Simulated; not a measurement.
Single-point calculation of TlI

The run: single-point calculation of TlI (Cmcm, 4 atoms in the cell). Method and program: DFT r2SCAN, scalar-relativistic, plane waves, PAW, no spin polarisation.

The structure derives from an entry of the Crystallography Open Database. It belongs to a series of runs on one base structure; here: bands on a fine mesh, Fermi surface. Figures and captions count atoms from 1; the log counts them from 0 in places.

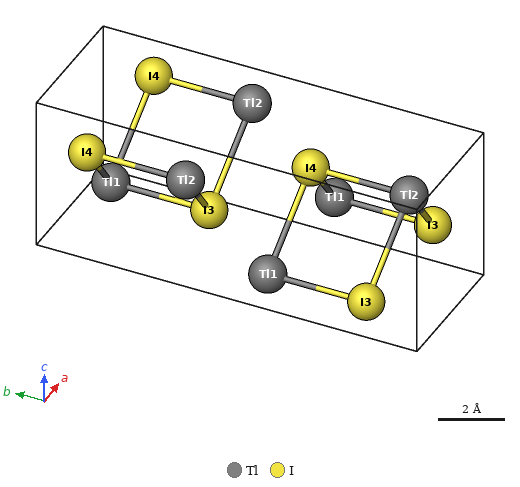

Fig. 1: The structure as given in the input (ball-and-stick view of the cell 2 times as large as that of the calculation, set on its symmetry axes, seen at an oblique angle; atoms are numbered from 1 in the order of the input).

Input file:
```yaml
crystal:
  lattice:
    - [2.290999854, -6.4599995883, 0.0]
    - [2.290999854, 6.4599995883, 0.0]
    - [0.0, 0.0, 5.2509996653]
  atoms:
    - { symbol: Tl, position: [0.608, 0.392, 0.25] }
    - { symbol: Tl, position: [0.392, 0.608, 0.75] }
    - { symbol: I, position: [0.8667, 0.1333, 0.25] }
    - { symbol: I, position: [0.1333, 0.8667, 0.75] }
basis:
  ecutwfc: 500
  ecutrho_ratio: 4
kpoints:
  mp_grid: { grid: [8, 8, 6] }
hamiltonian:
  xc: r2scan
scf:
  occupations: { method: gaussian, width: 0.05 }
output:
  forces: true
  stress: true
  eigenvalues: true
  eigenstates:
    nscf_kmesh: { grid: [10, 10, 8] }
    de_dk: true
    e_range: [-2.5, 5.076693079776]
  write_density: true
  write_potential: true
  elf: true
  volumetric_format: npy
```

Machine: 4 threads of Arm Neoverse V2, 24 GiB of memory available, shared host.

Launch command:
```bash
dft run input.yaml --threads 4 --pin off --max-ram 9216MiB --backend cpu --events-out ev --progress --plain --runs-dir out
```

The program's output:
```
Engine: dft, aarch64-unknown-linux-gnu
Pseudopotentials: kind: paw
Pseudopotential: Tl, paw, valence charge 13, recommended cutoff 500 eV (meta_gga), Tl.paw
Pseudopotential: I, paw, valence charge 17, recommended cutoff 500 eV (meta_gga), I.paw
Functional definition: r2SCAN
  parameter k0 = 0.174
  parameter k1 = 0.065
  parameter a1 = 4.9479
  exchange = r2scan_x(k0 = k0, k1 = k1, a1 = a1)
  correlation = r2scan_c
Crystal: 4 atoms, lattice volume = 155.428 Å³
Basis set: ecut = 500 eV, 3973 PW (Γ), exchange–correlation on 200×200×160 points (64 copies of the dense FFT grid, shifted against one another)
Bands: 36, of which v1, the nominal top of the filled ones, is band 30 counted from 1 (29 counted from 0)
Symmetry: 8 space group operations
Space group: Cmcm (ITA 63), of the structure as read, at distance tolerance 5.4e-5 Å
k-points: 84 of 384
Non-local potential: Tl, projectors of the file, l = 0: 2, l = 1: 2, l = 2: 2, l = 3: 1
Non-local potential: I, projectors of the file, l = 0: 2, l = 1: 2, l = 2: 2, l = 3: 2
PAW form: soft (Blöchl's): semilocal exchange-correlation on the pseudo side does not see the compensation charge
PAW frozen core: Tl, regenerated for the run's functional (the file was generated under x = pbe(κ = 0.804, μ = 0.2195149727645171), c = pbe(β = 0.06672455060314922))
PAW frozen core: I, regenerated for the run's functional (the file was generated under x = pbe(κ = 0.804, μ = 0.2195149727645171), c = pbe(β = 0.06672455060314922))
PAW one-centre angular grid: Tl, 590 points (default); XC on 160 Gauss nodes
PAW one-centre angular grid: I, 590 points (default); XC on 160 Gauss nodes
Initial density: superposition of atomic densities (neutral atoms: chi_scale 0, normalization atom), corrected by the library's trained network
Initial wavefunctions: pseudopotential atomic-orbital guess
Functional: x = r2scan, c = r2scan; τ floored in thin density (d = 2e-4 eV/Å³)
SCF iter   1: F=—  HF=-37976.236447 eV  |F-HF|=—  |Δ(HF+E_count)|=         —  Δρ=5.48e-3  dr2=4.02e-2  dr2_τ=6.35e-3  ethr=1.77e-3  ⟨swp⟩=8.3  Hψ=14081  notcnv=0
preconditioner: auto → Resta (q_TF=auto, 2.328 Å⁻¹)  ε∞=3.4  [insulator: Δε(μ)=2.567 eV  Ē_g=12.165 eV  σ=0.050 eV  W_gap=1.00  n_scr=30 (ndim 8)  ℏωp=18.8 eV  f_vac=0.037  D(μ)=0.00/eV (n_scr^D=0)  ε∞_Penn≈3.4]
SCF iter   2: F=—  HF=-37976.225647 eV  |F-HF|=—  |Δ(HF+E_count)|=   1.08e-2  Δρ=1.91e-3  dr2=5.05e-3  dr2_τ=7.33e-4  ethr=6.71e-5  ⟨swp⟩=2.2  Hψ=5584  notcnv=0  defer=147
SCF iter   3: F=—  HF=-37976.225343 eV  |F-HF|=—  |Δ(HF+E_count)|=   3.04e-4  Δρ=4.51e-4  dr2=3.85e-4  dr2_τ=1.03e-5  ethr=8.42e-6  ⟨swp⟩=2.8  Hψ=5789  notcnv=0  defer=147
SCF iter   4: F=—  HF=-37976.225597 eV  |F-HF|=—  |Δ(HF+E_count)|=   2.54e-4  Δρ=1.07e-4  dr2=1.99e-5  dr2_τ=6.37e-7  ethr=6.42e-7  ⟨swp⟩=2.0  Hψ=4557  notcnv=0  defer=147
SCF iter   5: F=—  HF=-37976.225591 eV  |F-HF|=—  |Δ(HF+E_count)|=   6.28e-6  Δρ=3.62e-5  dr2=1.94e-6  dr2_τ=5.47e-8  ethr=3.32e-8  ⟨swp⟩=2.0  Hψ=5397  notcnv=0  defer=147
SCF iter   6: F=—  HF=-37976.225635 eV  |F-HF|=—  |Δ(HF+E_count)|=   4.38e-5  Δρ=7.91e-6  dr2=9.75e-8  dr2_τ=3.81e-9  ethr=3.23e-9  ⟨swp⟩=2.0  Hψ=4557  notcnv=0  defer=147
SCF iter   7: F=—  HF=-37976.225635 eV  |F-HF|=—  |Δ(HF+E_count)|=   4.47e-8  Δρ=1.70e-6  dr2=5.43e-9  dr2_τ=1.75e-10  ethr=1.62e-10  ⟨swp⟩=2.0  Hψ=5397  notcnv=0  defer=147
SCF iter   8: F=—  HF=-37976.225635 eV  |F-HF|=—  |Δ(HF+E_count)|=   2.38e-9  Δρ=7.51e-7  dr2=8.50e-10  dr2_τ=3.74e-11  ethr=9.04e-12  ⟨swp⟩=2.0  Hψ=5397  notcnv=0  defer=147
SCF iter   9: F=—  HF=-37976.225635 eV  |F-HF|=—  |Δ(HF+E_count)|=  5.82e-11  Δρ=1.73e-7  dr2=4.41e-11  dr2_τ=1.92e-12  ethr=1.42e-12  ⟨swp⟩=2.0  Hψ=5397  notcnv=0  defer=147
SCF iter  10: F=-37976.225635 eV  HF=-37976.225635 eV  |F-HF|=1.46e-11  |Δ(HF+E_count)|=  2.91e-11  Δρ=4.18e-8  dr2=5.00e-12  dr2_τ=3.78e-13  ethr=1.00e-12  ⟨swp⟩=11.8  Hψ=16884  notcnv=0
SCF 1 converged in 10 iterations: F = -37976.225635 eV  dr2 = 5.00e-12
  greatest PAW one-centre occupation: 0.999 electrons in one spin orbital (limit 2), on the I atom at site 3 (counted from 0), in its partial waves of l = 2
```

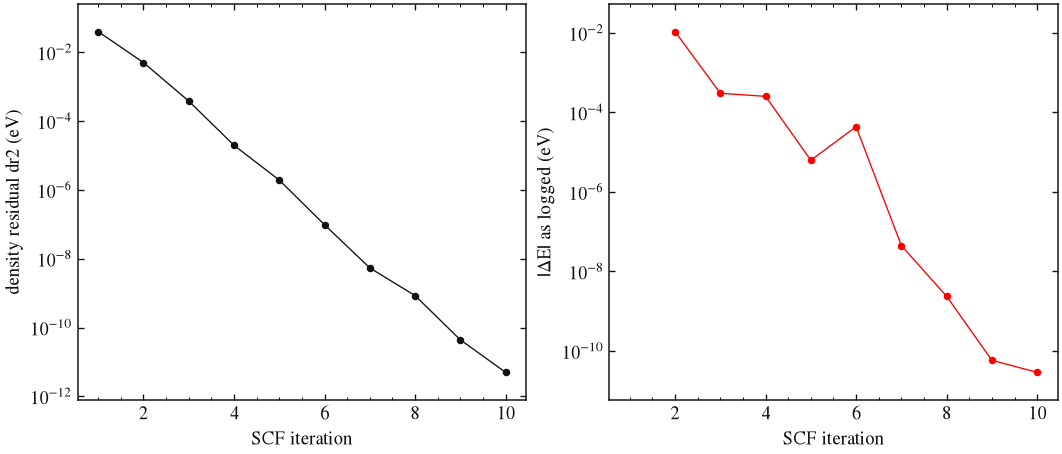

Fig. 2: Convergence of the self-consistent field: density residual dr2 and size of the energy change against the SCF iteration. The residual falls at every step.

```
NSCF: frozen V_eff on 155 k-points
SCF converged after 10 iterations
Free energy (F): -37976.225635 eV
Harris-Foulkes:  -37976.225635 eV  (|F-HF|=1.46e-11)
Internal energy: -37976.225635 eV  (E = F + TS)
E sigma→0 (E₀):  -37976.225635 eV
Fermi energy:    6.627554 eV
--- Per-component energies (eV) ---
  E_band       = -863.646916
  E_kinetic    = 1041.999393
  E_local      = -6011.958750  (includes V_loc(G=0)·N_el)
  E_nonlocal   = 455.000065
  E_hartree    = 2805.793753
  E_xc         = -680.307122
  E_vxc        = -593.765106  (∫ρ·V_xc dr)
  E_paw        = -30056.424661  (= ΣΔE_a)
  E_vpaw       = -1407.036743  (= ΣTr[D̂ρ^β])
  E_aug_tail   = -0.000023  (compensation charges beyond the density's cutoff)
  E_vtau       = 40.526806  (kinetic-family band-sum trace: ∫τ·v_τ [+ j·A + Jᵃ·Aᵃ] dr)
  E_ewald      = -5532.553918
  E_core_change = 2.225628  (= ΣΔE_core)
  E_smearing   = -0.000000  (= −TS)
  E_closure    = 0.000000  (closes the sum)
  Σ components = -37976.225635   (vs F -37976.225635, Δ=0.00e0)
--- Forces (eV/Å), atoms counted from 1 ---
  atom   1  Tl     0.00000000     0.00814112     0.00000000
  atom   2  Tl     0.00000000    -0.00814112     0.00000000
  atom   3  I      0.00000000     0.04895711     0.00000000
  atom   4  I      0.00000000    -0.04895711     0.00000000
  max |Σ_I F_I| component: 6.94e-18 eV/Å
--- Stress (GPa, compression-positive) ---
        0.695613       0.000000       0.000000
        0.000000       0.554180       0.000000
        0.000000       0.000000       0.667626
  P = ⅓ Tr σ = 0.6391 GPa (6.391 kbar)
--- Band table (eV; the first three rows and the last of 84) ---
  k-point 0: bands = ["-39.3061", "-39.3060", "-39.3047", "-39.3047", "-39.3034", "-39.3030", "-39.2978", "-39.2977", "-39.2971", "-39.2970", "-6.7601", "-6.4400", "-5.2428", "-5.2094", "-5.1592", "-5.1580", "-5.1560", "-5.1328", "-5.1322", "-5.1244", "-5.0717", "-4.9298", "1.0399", "1.4347", "2.5313", "3.0021", "4.1501", "4.1601", "4.1968", "4.5733", "10.3145", "10.7248", "10.8743", "10.9757", "11.4723", "12.0161"]
  k-point 1: bands = ["-39.3061", "-39.3060", "-39.3047", "-39.3047", "-39.3034", "-39.3030", "-39.2978", "-39.2977", "-39.2971", "-39.2970", "-6.7114", "-6.4303", "-5.2377", "-5.2087", "-5.1680", "-5.1624", "-5.1548", "-5.1302", "-5.1280", "-5.1269", "-5.0815", "-4.9602", "0.8498", "0.9973", "2.6021", "3.5745", "4.2373", "4.2734", "4.4599", "4.4831", "9.8230", "10.3613", "10.4980", "10.9499", "11.0980", "11.4898"]
  k-point 2: bands = ["-39.3061", "-39.3060", "-39.3047", "-39.3047", "-39.3033", "-39.3031", "-39.2978", "-39.2977", "-39.2971", "-39.2970", "-6.5926", "-6.4254", "-5.2246", "-5.2078", "-5.1799", "-5.1749", "-5.1458", "-5.1306", "-5.1255", "-5.1218", "-5.1044", "-5.0344", "0.4870", "0.4984", "2.8866", "3.8050", "4.4082", "4.4353", "4.8470", "5.0448", "8.9344", "9.4769", "9.8967", "10.1226", "11.0265", "11.4077"]
  k-point 83: bands = ["-39.3061", "-39.3061", "-39.3047", "-39.3047", "-39.3032", "-39.3032", "-39.2977", "-39.2977", "-39.2970", "-39.2970", "-6.4255", "-6.4255", "-5.2056", "-5.2056", "-5.1719", "-5.1719", "-5.1543", "-5.1543", "-5.1315", "-5.1315", "-5.1313", "-5.1313", "-0.1036", "-0.1036", "4.4460", "4.4460", "4.6026", "4.6026", "5.3392", "5.3392", "8.0373", "8.0373", "10.1450", "10.1450", "10.3540", "10.3540"]
--- Fermi surface from the table of eigenstates not read: on its mesh, or on one of the eight of every second point, the electrons fill whole bands (an insulator's do; a metal wants a denser output.eigenstates.nscf_kmesh) ---
```

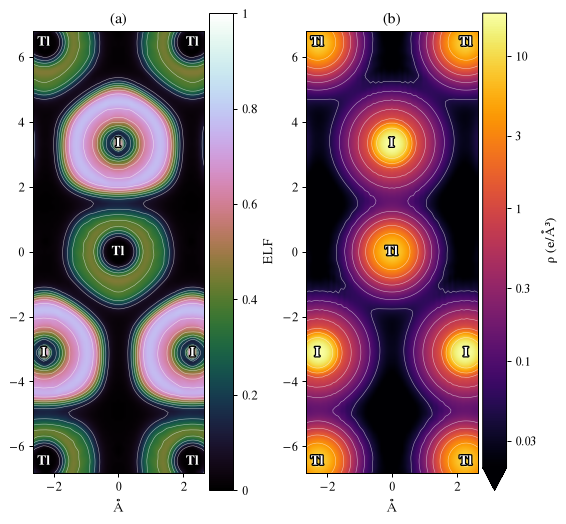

Fig. 3: (a) ELF; (b) valence pseudo-density on the (001) plane of the conventional cell. Atoms in the plane: Tl and I. Away from the nuclei the density in this plane falls to 0.009 e/Å³ at its lowest. In a PAW calculation such maps are meaningful between the atoms, not at the nuclei.

Key numbers:

```csv
quantity,value
outcome,converged
space group (tolerance 0.01 Å),Cmcm (63)
electrons treated,60
free energy,−37976.2256 eV
Fermi energy,6.628 eV
gap on the k-point mesh,2.58 eV
pressure,0.64 GPa
largest force (length of the vector),0.049 eV/Å
wall time,39 s (CPU time 2.5 min)
peak memory,1.3 GiB
```

Notes:

Spin–orbit coupling is left out, which matters for Tl.
